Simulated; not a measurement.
# Electronic density of states of AlN

AlN, hexagonal, space group P6₃mc (No. 186), a = 3.107 Å and c = 4.979 Å. Computed with r²SCAN (a plane-wave cutoff of 500 eV and 12 × 12 × 6 k-points); the density of states was taken on 18 × 18 × 10 k-points. Zero is the top of the valence band.

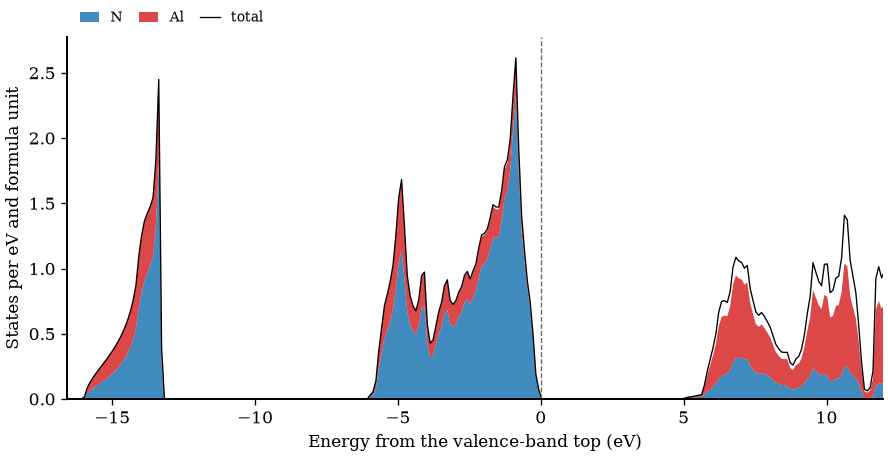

At the top of the valence band, within 1 eV of its edge, the states are nearly all N 2p (91 %). The gap is 4.9 eV wide. The filled states in the plot form two groups, 7.3 eV from each other: 6 electrons per formula unit between −6.0 and 0.0 eV (N 2p leads) and 2 electrons per formula unit between −16.0 and −13.3 eV (N 2s leads).

r²SCAN as a rule gives too small a gap.

Run time: 7 s on 4 threads of Arm Neoverse V2, shared host (SCF and DOS, r2SCAN, AlN, 4 atoms, k-mesh 12×12×6, cutoff 500 eV, dense mesh 18×18×10).
